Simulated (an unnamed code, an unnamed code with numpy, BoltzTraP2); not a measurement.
# GaAs: band edges, effective masses and transport, part 2 of 2

How do electrons and holes move in GaAs? Find the band edges, their curvature and the transport coefficients against doping.

unnamed code; DFT LDA, scalar-relativistic, plane waves, PAW.

So far, gap on the ground-state mesh (eV): step 2 (a first look on a coarse mesh) 0.280; step 3 (k-mesh 12×12×12, smearing width 0.01 eV) 0.285; step 5 (k-mesh 12×12×12, smearing width 0.01 eV, other band count) 0.285.

## Step 6: Transport from the interpolated bands

The bands are interpolated by star functions and summed on a fine mesh. With rigid bands and one relaxation time τ, the Seebeck coefficient is free of τ and the conductivities scale with it.

This step: DFT LDA, scalar-relativistic, plane waves, PAW (unnamed code with numpy post-processing).

This step gave:

| Quantity | Value |
| --- | --- |
| hole density-of-states mass at 300 K | 1.13 m_e, all valleys |
| electron density-of-states mass at 300 K | 0.0375 m_e, all valleys; rough where light |
| gap used | 0.2848 eV |

Rigid bands, constant relaxation time; rows that the mesh does not resolve are left out; x, y and z agree. Transport, by row:

```
T (K)  doping (cm^-3, + holes)  mu - E_VBM (eV)  S x (uV/K)  sigma/tau x (1/(Ω m s))  kappa_e/tau x (W/(m K s))  S² sigma/tau x (W/(m K² s))  R_H, B along z (cm³/C)  Lorenz number (1e-8 V²/K²)  conductivity mass (m_e)  minority/majority carriers  mean S with tau ~ 1/DOS (uV/K)
  300                 -1.00e21            1.286       -25.1                  1.38e20                    1.02e15                      8.64e10                  -0.005                        2.47                    0.205                    7.40e-24                            10.4
  300                 -3.00e20            1.052       -41.8                  5.23e19                    3.72e14                      9.13e10                 -0.0176                        2.37                    0.162                    2.20e-19                           -15.7
  300                 -1.00e20           0.9288       -66.7                  2.12e19                    1.59e14                      9.44e10                 -0.0581                        2.49                    0.133                    7.50e-17                            25.1
  300                 -3.00e19           0.8288       -51.7                  8.87e18                    8.33e13                      2.37e10                   -0.21                        3.13                   0.0953                    1.20e-14                            61.7
  300                  1.00e17           0.1473       625.8                  8.28e15                    4.00e11                       3.24e9                    24.6                        16.1                    0.343                      0.0088                          -511.8
  300                  1.00e18           0.0878         537                  7.58e16                    4.63e11                      2.19e10                    7.95                        2.03                    0.372                     8.90e-5                             344
  300                  3.00e18           0.0588       443.8                  2.28e17                    1.29e12                      4.49e10                    2.66                        1.88                    0.371                     9.70e-6                           366.8
  300                  1.00e19           0.0258       341.4                  7.67e17                    4.26e12                      8.94e10                   0.787                        1.85                    0.367                     8.10e-7                           281.7
  300                  3.00e19          -0.0076       249.9                  2.35e18                    1.29e13                      1.47e11                   0.252                        1.83                    0.359                     7.40e-8                           200.1
  300                  1.00e20          -0.0546       152.9                  8.16e18                    4.49e13                      1.91e11                  0.0692                        1.84                    0.345                     3.60e-9                           123.2
  300                  3.00e20          -0.1263          76                  2.42e19                    1.56e14                      1.40e11                  0.0208                        2.15                    0.349                    7.50e-11                            52.9
  300                  1.00e21          -0.2816        37.4                  7.15e19                    5.10e14                      1.00e11                 0.00581                        2.38                    0.394                    5.60e-14                            19.8
  600                 -1.00e21             1.27       -51.7                  1.35e20                    2.02e15                      3.59e11                -0.00507                         2.5                    0.209                    2.00e-12                             7.1
  600                 -3.00e20             1.04       -80.3                  5.11e19                    7.12e14                      3.29e11                 -0.0179                        2.32                    0.166                    5.90e-10                            -5.8
  600                 -1.00e20           0.9042      -112.4                  2.06e19                    3.35e14                      2.61e11                 -0.0597                        2.71                    0.136                     2.40e-8                            71.7
  600                 -3.00e19           0.7787       -95.6                  8.63e18                    1.87e14                      7.88e10                   -0.22                        3.62                    0.098                     9.10e-7                            39.8
  600                 -1.00e19           0.6198       -68.1                  4.26e18                    7.15e13                      1.98e10                  -0.646                        2.79                   0.0661                     5.90e-5                           -20.8
  600                  1.00e17           0.2746      -125.6                  2.71e17                    1.96e13                       4.27e9                   -12.7                        12.1                        -                        0.79                          -196.9
  600                  1.00e18           0.2272       108.1                  1.98e17                    2.71e13                       2.31e9                   -9.89                        22.8                        -                        0.14                            -258
  600                  3.00e18           0.1768       381.1                  2.84e17                    2.12e13                      4.13e10                  -0.588                        12.4                    0.304                       0.021                          -301.2
  600                  1.00e19           0.1144       401.9                  8.03e17                    1.47e13                      1.30e11                    0.57                        3.06                    0.351                       0.002                          -143.9
  600                  3.00e19           0.0542       321.4                  2.38e18                    2.67e13                      2.45e11                    0.22                        1.87                    0.356                     2.10e-4                           154.1
  600                  1.00e20          -0.0198       221.9                  7.91e18                    8.53e13                      3.89e11                  0.0652                         1.8                    0.356                     1.50e-5                           172.5
  600                  3.00e20          -0.1096       137.2                  2.32e19                    2.75e14                      4.38e11                  0.0207                        1.97                    0.364                     9.00e-7                             101
  600                  1.00e21          -0.2734          72                  7.07e19                    9.54e14                      3.67e11                 0.00566                        2.25                    0.398                     1.10e-8                            41.8
  900                 -3.00e20            1.016      -115.8                  4.92e19                    1.06e15                      6.59e11                 -0.0183                        2.39                    0.172                     1.20e-6                            23.9
  900                 -1.00e20           0.8647      -150.2                  1.98e19                    5.21e14                      4.47e11                 -0.0621                        2.92                    0.142                     2.60e-5                            60.4
  900                 -3.00e19           0.7172      -144.7                  8.09e18                    2.85e14                      1.69e11                  -0.233                        3.92                    0.105                     5.80e-4                            11.1
  900                 -1.00e19           0.5695      -129.2                  3.84e18                    1.31e14                      6.41e10                  -0.687                        3.78                   0.0742                       0.012                           -44.5
  900                 -1.00e17           0.3574       -96.8                  1.11e18                    9.65e13                      1.04e10                   -2.66                        9.63                        -                        0.95                          -141.3
  900                  1.00e17           0.3526       -90.6                  1.08e18                    9.88e13                       8.90e9                    -2.7                        10.1                        -                        0.95                          -144.5
  900                  1.00e18           0.3321       -56.6                  9.73e17                    1.09e14                       3.12e9                    -2.8                        12.4                        -                         0.6                          -157.5
  900                  3.00e18           0.2948        41.6                  8.57e17                    1.26e14                       1.48e9                   -2.47                        16.4                        -                        0.25                          -182.3
  900                  1.00e19             0.22       280.8                  1.05e18                    1.18e14                      8.25e10                  -0.473                        12.5                        -                       0.043                          -231.3
  900                  3.00e19            0.135       342.2                  2.40e18                    8.35e13                      2.81e11                   0.136                        3.87                    0.355                      0.0053                          -188.6
  900                  1.00e20           0.0324       267.1                  7.64e18                    1.37e14                      5.45e11                  0.0604                           2                    0.369                     4.40e-4                            76.9
  900                  3.00e20          -0.0797       181.8                  2.24e19                    3.89e14                      7.40e11                  0.0201                        1.93                    0.378                     3.50e-5                           122.1
  900                  1.00e21          -0.2588       103.7                  6.95e19                    1.33e15                      7.48e11                 0.00552                        2.13                    0.405                     1.00e-6                            64.1
```

Mean of the diagonal. Seebeck coefficient against p-type doping:

```csv
p-type doping (cm^-3),300 K (μV/K),600 K (μV/K),900 K (μV/K)
1.0e17,626,-126,-90.6
1.0e18,537,108,-56.6
3.0e18,444,381,41.6
1.0e19,341,402,281
3.0e19,250,321,342
1.0e20,153,222,267
3.0e20,76,137,182
1.0e21,37.4,72,104
```

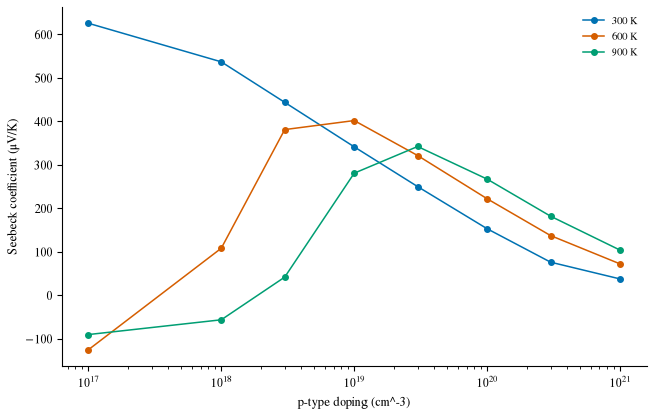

Seebeck coefficient against p-type doping.

Table of density of states by energy, zero at the valence-band maximum; read off at these points:

| energy (eV) | density of states (states/eV/cell) |
| --- | --- |
| -1.46 | 1.33 |
| -1.40 | 1.21 |
| -1.36 | 1.36 |
| -1.20 | 1.24 |
| -1.16 | 1.34 |
| -1.00 | 0.785 |
| -0.80 | 0.6 |
| -0.60 | 0.477 |
| -0.40 | 0.328 |
| -0.20 | 0.212 |
| 0.00 | 0.012 |
| 0.20 | 0 |
| 0.40 | 0 |
| 0.60 | 0.00300 |
| 0.80 | 0.006 |
| 1.00 | 0.056 |
| 1.20 | 0.124 |
| 1.40 | 0.383 |
| 1.60 | 0.636 |

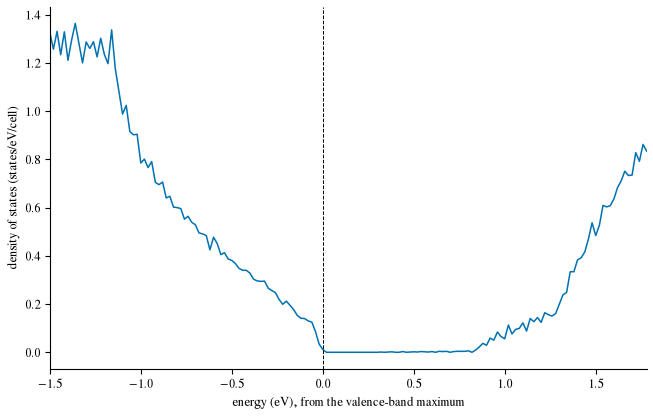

Density of states against energy.

The hot, lightly doped rows show conduction by both carriers. Its onset is set by the gap, which a semilocal level does not get right.

Settings: bands on 20×20×20 points, 1607 star functions (5 a point), sums on 120×120×120; no shift of the gap.

The thermal density-of-states mass of electrons, 0.037 mₑ, differs from 0.018 mₑ from the curvature and the valley count: the sum on the mesh is rough for so light a band.

## Step 7: The same bands in BoltzTraP2

A public code on the same bands checks the own sums.

This step: DFT LDA, scalar-relativistic, plane waves, PAW; rigid bands, constant relaxation time (BoltzTraP2 26.3.1).

Started as:

```sh
btp2 -vv -n 4 interpolate -m 5 -e -0.1 -E 0.1 boltztrap.boltztrap
btp2 -vv -n 4 integrate interpolation.bt2 250:800:250
```

Wall time 6.4 s (4 threads of Intel Xeon Platinum 8375C at 2.90GHz (Ice Lake), shared host); peak memory 0.46 GiB.

Resolved: 1.6 or more steps of the interpolation mesh to the thermal or Fermi wavevector, and some 400 points in the thermal shell; interpolated between the rows of .condtens and .halltens to the stated doping; x, y and z agree. Transport, by row:

```csv
T (K),"doping (cm^-3, + holes)",mu - E_VBM (eV),S x (uV/K),sigma/tau x (1/(Ω m s)),kappa_e/tau x (W/(m K s)),"R_H xyz, B along z (cm³/C)",resolved by the mesh
250,-1.00e21,1.29,-44,1.39e20,8.32e14,-0.00491,no
250,-3.00e20,1.051,-17.8,5.02e19,3.25e14,-0.0192,no
250,-1.00e20,0.9299,-40.2,1.81e19,1.52e14,-0.0707,no
250,-3.00e19,0.8386,-53.7,1.25e19,5.19e13,-0.151,no
250,-1.00e19,0.6479,-71.4,7.03e18,1.99e13,-0.384,no
250,-1.00e18,0.3913,-120.6,1.31e18,1.60e12,-3.12,no
250,1.00e18,0.0678,522.8,6.92e16,3.57e11,5.24,no
250,1.00e19,0.0153,327.5,7.10e17,3.57e12,0.518,no
250,3.00e19,-0.0142,238.3,2.23e18,1.06e13,0.17,no
250,1.00e20,-0.0572,139.2,8.19e18,3.71e13,0.0525,no
250,3.00e20,-0.1266,67.5,2.45e19,1.34e14,0.0266,no
250,1.00e21,-0.2828,38.6,6.75e19,4.37e14,0.00467,no
500,-1.00e21,1.276,-47.1,1.36e20,1.69e15,-0.00505,no
500,-3.00e20,1.045,-67.2,5.12e19,6.08e14,-0.018,no
500,-1.00e20,0.9141,-92.3,2.07e19,2.92e14,-0.0604,no
500,-3.00e19,0.7983,-105,8.52e18,1.40e14,-0.214,no
500,-1.00e19,0.6323,-57.2,5.19e18,4.44e13,-0.531,no
500,-1.00e18,0.3624,-151.8,7.91e17,4.75e12,-5.02,no
500,1.00e18,0.1826,388.9,9.98e16,9.66e12,-3.33,yes
500,1.00e19,0.0834,396.5,7.84e17,7.66e12,0.588,yes
500,3.00e19,0.0322,304.8,2.36e18,2.02e13,0.203,yes
500,1.00e20,-0.0326,203.1,8.00e18,6.97e13,0.0636,yes
500,3.00e20,-0.1157,117.8,2.37e19,2.32e14,0.023,no
500,1.00e21,-0.2769,63.4,6.99e19,8.22e14,0.00522,yes
750,-1.00e21,1.259,-66.2,1.33e20,2.49e15,-0.00511,yes
750,-3.00e20,1.03,-99,5.01e19,8.87e14,-0.0181,no
750,-1.00e20,0.8863,-130,2.04e19,4.31e14,-0.0608,no
750,-3.00e19,0.7493,-120.1,8.21e18,2.47e14,-0.231,no
750,-1.00e19,0.5995,-103.5,4.25e18,9.04e13,-0.632,no
750,-1.00e18,0.3615,-131.7,9.45e17,3.58e13,-3.73,no
750,1.00e18,0.2862,-37.7,5.15e17,5.77e13,-5.32,no
750,1.00e19,0.1672,371.9,8.56e17,4.54e13,0.127,yes
750,3.00e19,0.0938,340.5,2.35e18,4.27e13,0.188,yes
750,1.00e20,0.0055,246.5,7.75e18,1.07e14,0.0631,yes
750,3.00e20,-0.0953,159.9,2.28e19,3.31e14,0.0212,yes
750,1.00e21,-0.2669,89.4,6.97e19,1.15e15,0.00543,yes
```

## Step 8: Transport again, with the gap or the interpolation changed

A gap that is too small overstates the minority carriers when hot, so the conduction bands are shifted up rigidly.

This step: DFT LDA, scalar-relativistic, plane waves, PAW (unnamed code with numpy post-processing).

Numbers from this step:

| Property | Result |
| --- | --- |
| gap used | 1.412 eV |

Mean of the diagonal. Table of Seebeck coefficient by n-type doping:

```
n-type doping (cm^-3)  300 K (μV/K)  600 K (μV/K)  900 K (μV/K)
               1.0e17             -             -          -429
               1.0e18             -             -          -242
               3.0e18             -             -             -
               1.0e19             -         -68.1          -132
               3.0e19         -51.7         -95.6          -145
               1.0e20         -66.7          -112          -150
               3.0e20         -41.8         -80.3          -116
               1.0e21         -25.1         -51.7             -
```

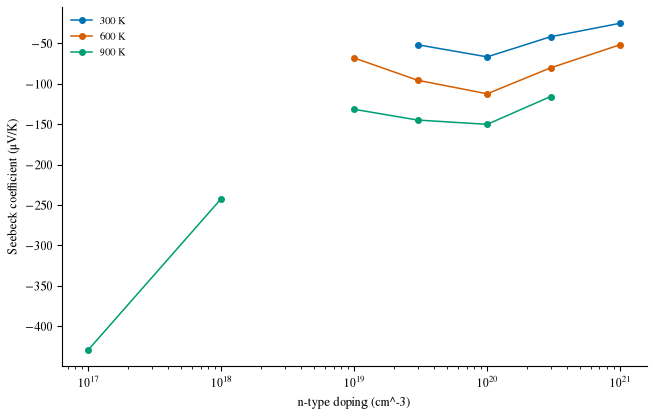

Seebeck coefficient, plotted against n-type doping.

Mean of the diagonal. The Seebeck coefficient by p-type doping:

| p-type doping (cm^-3) | 300 K (μV/K) | 600 K (μV/K) | 900 K (μV/K) |
| --- | --- | --- | --- |
| 1.0e17 | 736 | 814 | 858 |
| 1.0e18 | 538 | 615 | 663 |
| 3.0e18 | 444 | 520 | 569 |
| 1.0e19 | 342 | 417 | 465 |
| 3.0e19 | 250 | 323 | 371 |
| 1.0e20 | 153 | 222 | 270 |
| 3.0e20 | 76 | 137 | 182 |
| 1.0e21 | 37.4 | 72 | 104 |

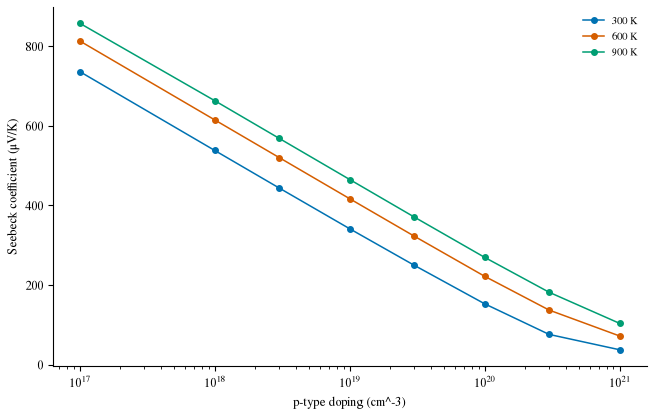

Seebeck coefficient against p-type doping.

Settings: bands on 20×20×20 points, 1607 star functions (5 a point), sums on 120×120×120; conduction bands shifted by 1.13 eV, to a gap of 1.41 eV (a typed value near the measured gaps).

For p-type 1e18 cm⁻³ at 900 K the Seebeck coefficient goes from -57 to 663 µV/K.

## Step 9: Summary of results

| Quantity | Value |
| --- | --- |
| gap | 0.285 eV, direct |
| valence-band maximum | Γ |
| conduction-band minimum | Γ |
| electron masses (mₑ) | 0.0175, 0.0175, 0.0175 |
| hole masses along [100], from the top branch down (mₑ) | 0.342, 0.342, 0.0175 |
| hole masses along [111], from the top branch down (mₑ) | 0.803, 0.803, 0.0165 |
| Seebeck coefficient at 300 K, p-type 1e19 cm⁻³ (x, y, z) | 341, 341, 341 µV/K |

What this shows: GaAs has a direct gap of 0.28 eV at this level, from Γ to Γ, with conductivity masses of 0.018 mₑ (from the curvature) for electrons and 0.37 mₑ (thermal average) for holes. The conduction valley is nearly isotropic. It turns non-parabolic quickly (3.2 per eV), so the mass rises with filling. The valence top is 3-fold degenerate, so holes have several branches whose masses depend on direction. Spin–orbit coupling, left out here, would split a branch off, which lowers the hole density of states and the p-type Seebeck coefficient. At 1e20 cm⁻³ and 300 K the power factor over τ is larger for holes, by a factor of 2.0; equal relaxation times are assumed, which favours heavy bands. At low doping and high temperature, carriers excited across this gap cut the Seebeck coefficient and raise the Lorenz number. In a two-band k·p picture mₑ/m* = 1 + E_P/E_g, which gives a Kane energy of 16 eV: the mass scales with the gap, so a level that opens the gap makes the electrons heavier. The Seebeck values of the summary belong to the unshifted gap; the run with the wider gap shows how much of them is due to minority carriers. Semilocal functionals usually give gaps that are too small, and light masses that are too light along with them. Spin–orbit coupling is left out, which can shift and split bands of the heavier elements. The cell is held at the given size, where this functional leaves a pressure of -1.9 GPa; gaps, masses and elastic constants belong to that cell.

Calculation against experiment:

| quantity | measured | LDA |
| --- | --- | --- |
| band gap (direct gap) (eV) | 1.418 | 0.28 (-1.13 eV) |

Measured values from arxiv:0805.2212 (2008).

How well it matches: The band gap is off by -1.13 eV: a clear miss. Local and semilocal functionals usually give gaps below the measured ones. An optical gap can lie under the band gap by the exciton's binding. Zero-point and thermal motion shift the measured gap.

[Launcher and loader lines and one remark on files are left out of these logs.]

[Logs are printed without paths, hosts, clocks, repeated set-up lines and the standing remarks that a program may print on its own settings, such as how far it seeks lower states.]

[Hosts, paths, dates, database ids (printed as entryN), source tags and the programs' standing remarks are cut or masked in the printed files.]
